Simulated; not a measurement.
**BiSb: how the settings move a single-point run**

Question: which choices in the input matter for BiSb?

Method: reference: DFT, PBE, plane waves, PAW.

1 further run of the same task is left out (it didn't finish).

**1. The system as given**

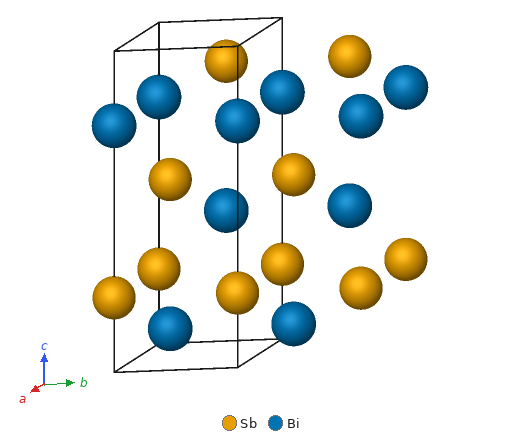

Start, viewed slightly off an axis; antimony amber, bismuth blue. 1×2×1 cells are drawn. The cell drawn here is the conventional one.

As a file:

```xyz
2
Lattice="2.2180 1.2806 3.9210 -2.2180 1.2806 3.9210 0.0000 -2.5611 3.9210" Properties=species:S:1:pos:R:3 pbc="T T T"
Sb    0.0000    0.0000    9.0304
Bi    0.0000    0.0000    2.7325
```

**2. Reference**

The input, input.yaml:

```yaml
crystal:
  lattice:
    - [2.2180169949, 1.2805727091, 3.9209772854]
    - [-2.2180169949, 1.2805727091, 3.9209772854]
    - [0.0, -2.5611454181, 3.9209772854]
  atoms:
    - { symbol: Sb, position: [0.767697285, 0.767697285, 0.767697285] }
    - { symbol: Bi, position: [0.232301365, 0.232301365, 0.232301365] }
kpoints:
  mp_grid: { grid: [6, 6, 6] }
hamiltonian:
  xc: pbe
scf:
  occupations: { method: fermi_dirac, width: 0.02 }
  n_extra_bands: 4
output:
  forces: true
  stress: true
  eigenvalues: true
```

Run with:

```console
> dft run input.yaml --threads 4 --pin off --max-ram 4608MiB --backend cpu --events-out ev --progress --plain --runs-dir out
```

The log of the run (excerpt; [...] marks lines left out):

```text
Warning: RAYON_NUM_THREADS=4 ignored (pool sized by the plan → 4); use --threads N
scf.n_extra_bands = 4 over 15 filled bands (N_el = 30.0): the run solves 19 bands
[...]
Pseudopotentials: kind: paw
Pseudopotential: Sb, paw, valence charge 15, recommended cutoff 420 eV (normal), Sb.paw
Pseudopotential: Bi, paw, valence charge 15, recommended cutoff 420 eV (normal), Bi.paw
Functional definition: PBE
[...]
Crystal: 2 atoms, lattice volume = 66.821 Å³
Basis set: ecut = 420 eV, 1309 PW (Γ), exchange–correlation on 64×64×64 points (8 copies of the dense FFT grid, shifted against one another)
Bands: 19, of which v1, the nominal top of the filled ones, is band 15 counted from 1 (14 counted from 0)
Symmetry: 6 space group operations
Space group: R3m (ITA 160), of the structure as read, at distance tolerance 4.1e-5 Å
k-points: 32 of 216 (time reversal used)
[...]
SCF iter   1: F=—  HF=-18881.066692 eV  |F-HF|=—  |Δ(HF+E_count)|=         —  Δρ=1.22e-3  dr2=1.21e-3  ethr=1.77e-3  ⟨swp⟩=6.7  Hψ=3249  notcnv=0
[...]
SCF iter   6: F=-18881.064689 eV  HF=-18881.064689 eV  |F-HF|=7.37e-9  |Δ(HF+E_count)|=   7.65e-8  Δρ=3.95e-6  dr2=7.56e-9  ethr=3.33e-10  ⟨swp⟩=6.0  Hψ=3005  notcnv=0
[...]
SCF converged after 6 iterations
Free energy (F): -18881.064689 eV
[...]
E sigma→0 (E₀):  -18881.064529 eV
Entropy (-TS):   -0.000320 eV (-0.160 meV/atom)
Fermi energy:    9.469352 eV
[...]
--- Forces (eV/Å), atoms counted from 1 ---
  atom   1  Sb    -0.00000000    -0.00000000    -0.14873296
  atom   2  Bi     0.00000000     0.00000000     0.14872759
[...]
--- Stress (GPa, compression-positive) ---
        1.866834       0.000000       0.000000
        0.000000       1.866834      -0.000000
        0.000000      -0.000000       1.509734
  P = ⅓ Tr σ = 1.7478 GPa (17.478 kbar)
--- Band table (eV; the first three rows and the last of 32) ---
  k-point 0: bands = ["-19.3828", "-19.3828", "-19.3631", "-19.3631", "-19.3528", "-13.3952", "-13.3952", "-13.3832", "-13.3821", "-13.3821", "-3.2866", "3.4228", "7.8177", "8.1464", "8.1464", "11.7544", "12.3635", "12.3635", "15.1185"]
[...]
```

Run time: 2.2 s. Hardware: 4 threads of Arm Neoverse N1, shared host; peak memory 0.38 GiB.

**3. A run with other settings**

Edit input.yaml of step 2 so:

```diff
@@ -15,2 +15,4 @@
   n_extra_bands: 4
+  convergence: { dr2_threshold: 0.0001 }
+  max_iter: 64
 output:
```

Run with:

```console
> dft run input.yaml --threads 4 --pin off --max-ram 4608MiB --backend cpu --events-out ev --progress --plain --runs-dir out
```

The log of the run (excerpt; [...] marks lines left out):

```text
Warning: scf.convergence.dr2_threshold = 1e-4 eV is looser than this run's default, which is 1e-7 eV or tighter. The error in the forces grows as the threshold's square root, so leave the key out unless less accurate forces are enough
Warning: output.stress: scf.convergence.dr2_threshold = 1e-4 eV is looser than the 2e-10 eV advised for a printed stress (1e-10 eV for each atom of the cell: 2). What an SCF threshold leaves in a stress goes as its square root, and in the free energy as the threshold itself, and one [...]
Warning: RAYON_NUM_THREADS=4 ignored (pool sized by the plan → 4); use --threads N
scf.n_extra_bands = 4 over 15 filled bands (N_el = 30.0): the run solves 19 bands
[...]
Pseudopotentials: kind: paw
Pseudopotential: Sb, paw, valence charge 15, recommended cutoff 420 eV (normal), Sb.paw
Pseudopotential: Bi, paw, valence charge 15, recommended cutoff 420 eV (normal), Bi.paw
Functional definition: PBE
[...]
Crystal: 2 atoms, lattice volume = 66.821 Å³
Basis set: ecut = 420 eV, 1309 PW (Γ), exchange–correlation on 64×64×64 points (8 copies of the dense FFT grid, shifted against one another)
[...]
Symmetry: 6 space group operations
Space group: R3m (ITA 160), of the structure as read, at distance tolerance 4.1e-5 Å
k-points: 32 of 216 (time reversal used)
[...]
SCF iter   1: F=—  HF=-18881.066692 eV  |F-HF|=—  |Δ(HF+E_count)|=         —  Δρ=1.22e-3  dr2=1.21e-3  ethr=1.77e-3  ⟨swp⟩=6.7  Hψ=3249  notcnv=0
[...]
SCF iter   6: F=-18881.064689 eV  HF=-18881.064689 eV  |F-HF|=7.56e-9  |Δ(HF+E_count)|=   9.38e-8  Δρ=3.96e-6  dr2=7.53e-9  ethr=1.05e-9  ⟨swp⟩=1.3  Hψ=1791  notcnv=0
[...]
SCF converged after 6 iterations
Free energy (F): -18881.064689 eV
[...]
E sigma→0 (E₀):  -18881.064529 eV
Entropy (-TS):   -0.000320 eV (-0.160 meV/atom)
Fermi energy:    9.469352 eV
[...]
--- Forces (eV/Å), atoms counted from 1 ---
  atom   1  Sb    -0.00000000    -0.00000000    -0.14876980
  atom   2  Bi     0.00000000     0.00000000     0.14876257
[...]
--- Stress (GPa, compression-positive) ---
        1.866916       0.000000       0.000000
        0.000000       1.866916      -0.000000
       -0.000000      -0.000000       1.509736
  P = ⅓ Tr σ = 1.7479 GPa (17.479 kbar)
--- Band table (eV; the first three rows and the last of 32) ---
  k-point 0: bands = ["-19.3828", "-19.3828", "-19.3631", "-19.3631", "-19.3528", "-13.3952", "-13.3952", "-13.3832", "-13.3821", "-13.3821", "-3.2866", "3.4228", "7.8177", "8.1464", "8.1464", "11.7544", "12.3635", "12.3635", "15.1185"]
[...]
```

It took 2.2 s on 4 threads of Arm Neoverse N1, shared host; peak memory 0.39 GiB.

**4. Checking the result**

This run ends as converged, with warnings (force scf threshold loose, stress scf threshold loose). Its log warns: «scf.convergence.dr2_threshold = 1e-4 eV is looser than this run's default, which is 1e-7 eV or tighter. The error in the forces grows as the threshold's square root ...»

The threshold asked is loose, but the program put off the close and ended at dr2 = 7.5e-9, so little accuracy was lost here.

To undo it: delete scf.convergence.dr2_threshold (the default then holds).

Energy and cycle count are those of the reference, so the change (convergence setting) left the result and the number of cycles as they were.

**5. Changed: ecutwfc 600**

Edit input.yaml of step 2 so:

```diff
@@ -19 +19,3 @@
   eigenvalues: true
+basis:
+  ecutwfc: 600
```

Run with:

```console
> dft run input.yaml --threads 4 --pin off --max-ram 4608MiB --backend cpu --events-out ev --progress --plain --runs-dir out
```

The log of the run (excerpt; [...] marks lines left out):

```text
Warning: RAYON_NUM_THREADS=4 ignored (pool sized by the plan → 4); use --threads N
scf.n_extra_bands = 4 over 15 filled bands (N_el = 30.0): the run solves 19 bands
[...]
Pseudopotentials: kind: paw
Pseudopotential: Sb, paw, valence charge 15, recommended cutoff 420 eV (normal), Sb.paw
Pseudopotential: Bi, paw, valence charge 15, recommended cutoff 420 eV (normal), Bi.paw
Functional definition: PBE
[...]
Crystal: 2 atoms, lattice volume = 66.821 Å³
Basis set: ecut = 600 eV, 2253 PW (Γ), exchange–correlation on 80×80×80 points (8 copies of the dense FFT grid, shifted against one another)
Bands: 19, of which v1, the nominal top of the filled ones, is band 15 counted from 1 (14 counted from 0)
Symmetry: 6 space group operations
Space group: R3m (ITA 160), of the structure as read, at distance tolerance 4.1e-5 Å
k-points: 32 of 216 (time reversal used)
[...]
SCF iter   6: F=-18881.067584 eV  HF=-18881.067584 eV  |F-HF|=7.99e-9  |Δ(HF+E_count)|=   6.37e-8  Δρ=4.20e-6  dr2=8.43e-9  ethr=3.33e-10  ⟨swp⟩=6.1  Hψ=3096  notcnv=0
[...]
SCF converged after 6 iterations
Free energy (F): -18881.067584 eV
[...]
E sigma→0 (E₀):  -18881.067424 eV
Entropy (-TS):   -0.000320 eV (-0.160 meV/atom)
Fermi energy:    9.469427 eV
[...]
--- Forces (eV/Å), atoms counted from 1 ---
  atom   1  Sb    -0.00000000    -0.00000000    -0.14849187
  atom   2  Bi     0.00000000     0.00000000     0.14848435
[...]
--- Stress (GPa, compression-positive) ---
        1.865203       0.000000      -0.000000
        0.000000       1.865203      -0.000000
       -0.000000      -0.000000       1.508069
  P = ⅓ Tr σ = 1.7462 GPa (17.462 kbar)
--- Band table (eV; the first three rows and the last of 32) ---
  k-point 0: bands = ["-19.3842", "-19.3842", "-19.3644", "-19.3644", "-19.3541", "-13.3966", "-13.3966", "-13.3846", "-13.3835", "-13.3835", "-3.2863", "3.4235", "7.8177", "8.1463", "8.1463", "11.7543", "12.3633", "12.3633", "15.1180"]
[...]
```

Wall time 3.2 s (4 threads of Arm Neoverse N1, shared host); peak memory 0.39 GiB.

Changing the cutoff moves the energy by -1.4 meV/atom. More plane waves (600 against 420 eV) lower the energy, so the reference carries about that much basis error. Cost: 3.2 s against 2.2 s.

**6. Variant: occupations.method tetrahedron, width left out**

Edit input.yaml of step 2 so:

```diff
@@ -13,3 +13,3 @@
 scf:
-  occupations: { method: fermi_dirac, width: 0.02 }
+  occupations: { method: tetrahedron }
   n_extra_bands: 4
```

Run with:

```console
> dft run input.yaml --threads 4 --pin off --max-ram 4608MiB --backend cpu --events-out ev --progress --plain --runs-dir out
```

The log of the run (excerpt; [...] marks lines left out):

```text
Warning: output.forces, output.stress, relax.cell or npt_langevin: where a Kohn–Sham band that disperses or a degenerate level is filled in part under the method tetrahedron, the forces or the stress that this run publishes need not agree with its energy (scf.occupations.method in the [...]
Warning: RAYON_NUM_THREADS=4 ignored (pool sized by the plan → 4); use --threads N
scf.n_extra_bands = 4 over 15 filled bands (N_el = 30.0): the run solves 19 bands
[...]
Pseudopotentials: kind: paw
Pseudopotential: Sb, paw, valence charge 15, recommended cutoff 420 eV (normal), Sb.paw
Pseudopotential: Bi, paw, valence charge 15, recommended cutoff 420 eV (normal), Bi.paw
Functional definition: PBE
[...]
Crystal: 2 atoms, lattice volume = 66.821 Å³
Basis set: ecut = 420 eV, 1309 PW (Γ), exchange–correlation on 64×64×64 points (8 copies of the dense FFT grid, shifted against one another)
Bands: 19, of which v1, the nominal top of the filled ones, is band 15 counted from 1 (14 counted from 0)
Symmetry: 6 space group operations
[...]
SCF iter   7: F=-18881.064605 eV  HF=-18881.064605 eV  |F-HF|=1.02e-8  |Δ(HF+E_count)|=   8.36e-8  Δρ=4.34e-6  dr2=1.14e-8  ethr=3.33e-10  ⟨swp⟩=5.0  Hψ=2170  notcnv=0
[...]
SCF converged after 7 iterations
Stability not checked: this state was not tested for a lower state beside it, because cold or Methfessel-Paxton smearing, or corrected tetrahedra, fill the levels in a way that the test cannot read (fill_not_monotonic; see scf.lower_state_search)
Free energy (F): -18881.064605 eV
[...]
E sigma→0 (E₀):  -18881.064605 eV
Fermi energy:    9.404143 eV
[...]
--- Forces (eV/Å), atoms counted from 1 ---
  atom   1  Sb     0.00000000    -0.00000000    -0.14867880
  atom   2  Bi     0.00000000     0.00000000     0.14868216
[...]
--- Stress (GPa, compression-positive) ---
        1.872428       0.000000      -0.000000
        0.000000       1.872428      -0.000000
       -0.000000      -0.000000       1.510703
  P = ⅓ Tr σ = 1.7519 GPa (17.519 kbar)
--- Band table (eV; the first three rows and the last of 32) ---
  k-point 0: bands = ["-19.3817", "-19.3817", "-19.3618", "-19.3618", "-19.3514", "-13.3954", "-13.3954", "-13.3838", "-13.3824", "-13.3824", "-3.2865", "3.4232", "7.8179", "8.1466", "8.1466", "11.7546", "12.3637", "12.3637", "15.1184"]
[...]
```

It took 2.4 s on 4 threads of Arm Neoverse N1, shared host; peak memory 0.38 GiB.

Changing the smearing hardly moves the energy: 0.0 meV/atom. Cost: 7 SCF cycles against 6.

**7. Variant: occupations.method cold, occupations.width 0.05**

Edit input.yaml of step 2 so:

```diff
@@ -13,3 +13,3 @@
 scf:
-  occupations: { method: fermi_dirac, width: 0.02 }
+  occupations: { method: cold, width: 0.05 }
   n_extra_bands: 4
```

Run with:

```console
> dft run input.yaml --threads 4 --pin off --max-ram 4608MiB --backend cpu --events-out ev --progress --plain --runs-dir out
```

The log of the run (excerpt; [...] marks lines left out):

```text
Warning: RAYON_NUM_THREADS=4 ignored (pool sized by the plan → 4); use --threads N
scf.n_extra_bands = 4 over 15 filled bands (N_el = 30.0): the run solves 19 bands
[...]
Pseudopotentials: kind: paw
Pseudopotential: Sb, paw, valence charge 15, recommended cutoff 420 eV (normal), Sb.paw
Pseudopotential: Bi, paw, valence charge 15, recommended cutoff 420 eV (normal), Bi.paw
Functional definition: PBE
[...]
Crystal: 2 atoms, lattice volume = 66.821 Å³
Basis set: ecut = 420 eV, 1309 PW (Γ), exchange–correlation on 64×64×64 points (8 copies of the dense FFT grid, shifted against one another)
Bands: 19, of which v1, the nominal top of the filled ones, is band 15 counted from 1 (14 counted from 0)
Symmetry: 6 space group operations
Space group: R3m (ITA 160), of the structure as read, at distance tolerance 4.1e-5 Å
k-points: 32 of 216 (time reversal used)
[...]
SCF iter   1: F=—  HF=-18881.066379 eV  |F-HF|=—  |Δ(HF+E_count)|=         —  Δρ=1.22e-3  dr2=1.20e-3  ethr=1.77e-3  ⟨swp⟩=6.4  Hψ=3182  notcnv=0
[...]
WARN: on these k-points the computed levels leave a gap of 0.1159 eV at the electron count, 2.3 widths of the cold smearing (0.0500 eV); against the step filling of these same bands (every level under the gap full, every level over it empty) smearing changes F+E_penalty+E_count by +0.225 [...]
Free energy (F): -18881.064380 eV
[...]
E sigma→0 (E₀):  -18881.064451 eV
Entropy (-TS):   0.000214 eV (0.107 meV/atom)
Fermi energy:    9.449585 eV
Step filling:    the computed levels leave a gap of 0.1159 eV = 2.3 smearing widths at the electron count; against every level under it full and every level over it empty, smearing changes F+E_penalty+E_count by +0.225 meV and its σ→0 estimate by +0.154 meV
[...]
--- Forces (eV/Å), atoms counted from 1 ---
  atom   1  Sb     0.00000000    -0.00000000    -0.14864662
  atom   2  Bi     0.00000000     0.00000000     0.14864094
[...]
--- Stress (GPa, compression-positive) ---
        1.871811       0.000000      -0.000000
        0.000000       1.871811      -0.000000
       -0.000000      -0.000000       1.510491
  P = ⅓ Tr σ = 1.7514 GPa (17.514 kbar)
--- Band table (eV; the first three rows and the last of 32) ---
  k-point 0: bands = ["-19.3820", "-19.3820", "-19.3621", "-19.3621", "-19.3517", "-13.3955", "-13.3955", "-13.3838", "-13.3825", "-13.3825", "-3.2865", "3.4231", "7.8178", "8.1465", "8.1465", "11.7546", "12.3636", "12.3636", "15.1184"]
[...]
```

It took 2.2 s on 4 threads of Arm Neoverse N1, shared host; peak memory 0.38 GiB.

Changing the smearing hardly moves the energy: 0.0 meV/atom.

**8. Changing settings: ecutwfc 350**

Edit input.yaml of step 2 so:

```diff
@@ -19 +19,3 @@
   eigenvalues: true
+basis:
+  ecutwfc: 350
```

Run with:

```console
> dft run input.yaml --threads 4 --pin off --max-ram 4608MiB --backend cpu --events-out ev --progress --plain --runs-dir out
```

The log of the run (excerpt; [...] marks lines left out):

```text
Warning: basis.ecutwfc = 350 eV is below the records' recommended 420 eV, and the density's cutoff is lower with it unless basis.ecutrho_ratio is high enough to keep the records' density cutoff: compare with a run at a higher cutoff
Warning: RAYON_NUM_THREADS=4 ignored (pool sized by the plan → 4); use --threads N
scf.n_extra_bands = 4 over 15 filled bands (N_el = 30.0): the run solves 19 bands
[...]
Pseudopotentials: kind: paw
Pseudopotential: Sb, paw, valence charge 15, recommended cutoff 420 eV (normal), Sb.paw
Pseudopotential: Bi, paw, valence charge 15, recommended cutoff 420 eV (normal), Bi.paw
Functional definition: PBE
[...]
Crystal: 2 atoms, lattice volume = 66.821 Å³
Basis set: ecut = 350 eV, 995 PW (Γ), exchange–correlation on 60×60×60 points (8 copies of the dense FFT grid, shifted against one another)
Bands: 19, of which v1, the nominal top of the filled ones, is band 15 counted from 1 (14 counted from 0)
Symmetry: 6 space group operations
[...]
k-points: 32 of 216 (time reversal used)
[...]
SCF iter   1: F=—  HF=-18881.058209 eV  |F-HF|=—  |Δ(HF+E_count)|=         —  Δρ=1.20e-3  dr2=1.17e-3  ethr=1.77e-3  ⟨swp⟩=6.7  Hψ=3247  notcnv=0
[...]
SCF iter   6: F=-18881.056541 eV  HF=-18881.056541 eV  |F-HF|=6.61e-9  |Δ(HF+E_count)|=   4.23e-8  Δρ=3.72e-6  dr2=7.17e-9  ethr=3.33e-10  ⟨swp⟩=6.0  Hψ=2972  notcnv=0
[...]
SCF converged after 6 iterations
Free energy (F): -18881.056541 eV
[...]
E sigma→0 (E₀):  -18881.056381 eV
Entropy (-TS):   -0.000320 eV (-0.160 meV/atom)
Fermi energy:    9.470058 eV
[...]
--- Forces (eV/Å), atoms counted from 1 ---
  atom   1  Sb    -0.00000000    -0.00000000    -0.14928303
  atom   2  Bi     0.00000000     0.00000000     0.14927786
[...]
--- Stress (GPa, compression-positive) ---
        1.867715       0.000000      -0.000000
        0.000000       1.867715      -0.000000
        0.000000      -0.000000       1.523801
  P = ⅓ Tr σ = 1.7531 GPa (17.531 kbar)
--- Band table (eV; the first three rows and the last of 32) ---
  k-point 0: bands = ["-19.3868", "-19.3868", "-19.3670", "-19.3670", "-19.3567", "-13.3975", "-13.3975", "-13.3855", "-13.3844", "-13.3844", "-3.2865", "3.4228", "7.8185", "8.1473", "8.1473", "11.7554", "12.3646", "12.3646", "15.1192"]
[...]
```

It took 1.6 s on 4 threads of Arm Neoverse N1, shared host; peak memory 0.36 GiB.

Changing the cutoff moves the energy by +4.1 meV/atom. The lower cutoff gives the higher energy: the smaller basis describes the state less well. The log warns that the cutoff is under what these potentials recommend, so the shift is basis error.

**9. Changed: preconditioner none**

Edit input.yaml of step 2 so:

```diff
@@ -15,2 +15,3 @@
   n_extra_bands: 4
+  mixing: { preconditioner: none }
 output:
```

Run with:

```console
> dft run input.yaml --threads 4 --pin off --max-ram 4608MiB --backend cpu --events-out ev --progress --plain --runs-dir out
```

The log of the run (excerpt; [...] marks lines left out):

```text
Warning: RAYON_NUM_THREADS=4 ignored (pool sized by the plan → 4); use --threads N
scf.n_extra_bands = 4 over 15 filled bands (N_el = 30.0): the run solves 19 bands
[...]
Pseudopotentials: kind: paw
Pseudopotential: Sb, paw, valence charge 15, recommended cutoff 420 eV (normal), Sb.paw
Pseudopotential: Bi, paw, valence charge 15, recommended cutoff 420 eV (normal), Bi.paw
Functional definition: PBE
[...]
Crystal: 2 atoms, lattice volume = 66.821 Å³
Basis set: ecut = 420 eV, 1309 PW (Γ), exchange–correlation on 64×64×64 points (8 copies of the dense FFT grid, shifted against one another)
Bands: 19, of which v1, the nominal top of the filled ones, is band 15 counted from 1 (14 counted from 0)
Symmetry: 6 space group operations
Space group: R3m (ITA 160), of the structure as read, at distance tolerance 4.1e-5 Å
k-points: 32 of 216 (time reversal used)
[...]
SCF iter   7: F=-18881.064689 eV  HF=-18881.064689 eV  |F-HF|=1.39e-8  |Δ(HF+E_count)|=   1.00e-7  Δρ=5.01e-6  dr2=1.50e-8  ethr=3.33e-10  ⟨swp⟩=6.0  Hψ=2804  notcnv=0
[...]
SCF converged after 7 iterations
Free energy (F): -18881.064689 eV
[...]
E sigma→0 (E₀):  -18881.064529 eV
Entropy (-TS):   -0.000320 eV (-0.160 meV/atom)
Fermi energy:    9.469379 eV
[...]
--- Forces (eV/Å), atoms counted from 1 ---
  atom   1  Sb     0.00000000    -0.00000000    -0.14873972
  atom   2  Bi     0.00000000     0.00000000     0.14874368
[...]
--- Stress (GPa, compression-positive) ---
        1.866859       0.000000       0.000000
        0.000000       1.866859      -0.000000
        0.000000      -0.000000       1.509766
  P = ⅓ Tr σ = 1.7478 GPa (17.478 kbar)
--- Band table (eV; the first three rows and the last of 32) ---
  k-point 0: bands = ["-19.3826", "-19.3826", "-19.3629", "-19.3629", "-19.3526", "-13.3951", "-13.3951", "-13.3831", "-13.3820", "-13.3820", "-3.2865", "3.4229", "7.8177", "8.1464", "8.1464", "11.7544", "12.3635", "12.3635", "15.1185"]
[...]
```

Run time: 2.3 s. Hardware: 4 threads of Arm Neoverse N1, shared host; peak memory 0.38 GiB.

Same state: the changed mixing leaves the energy within 0.5 meV/atom. Cost: 7 SCF cycles against 6.

**10. All runs together**

```csv
run,ending,energy change,pressure (GPa),gap (eV),force (eV/Å),cycles,time
reference,converged,0,1.7,0.12,0.15,6,2.2 s
1: dr2_threshold 0.0001,converged,0.0 meV/atom,1.7,0.12,0.15,6,2.2 s
2: ecutwfc 600,converged,-1.4 meV/atom,1.7,0.12,0.15,6,3.2 s
"3: occupations.method tetrahedron, width left out",converged,0.0 meV/atom (σ→0),1.8,0.12,0.15,7,2.4 s
"4: occupations.method cold, occupations.width 0.05",converged,0.0 meV/atom (σ→0),1.8,0.12,0.15,6,2.2 s
5: ecutwfc 350,converged,+4.1 meV/atom,1.8,0.12,0.15,6,1.6 s
6: preconditioner none,converged,0.0 meV/atom,1.7,0.12,0.15,7,2.3 s
```

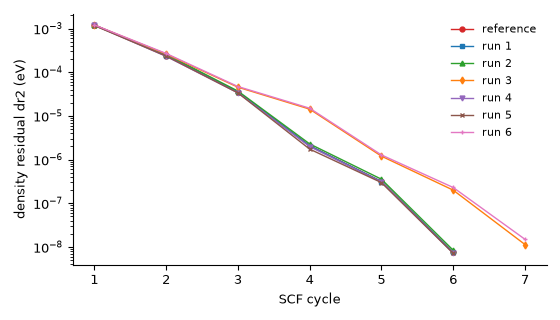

Residual by cycle in the longest SCF loop of each run; runs are numbered as in the table.

Run 5 ran under the cutoff that the potentials recommend, as the log warns, so basis error is mixed into its values. The gap of the reference lacks spin-orbit coupling, though the cell holds Bi.
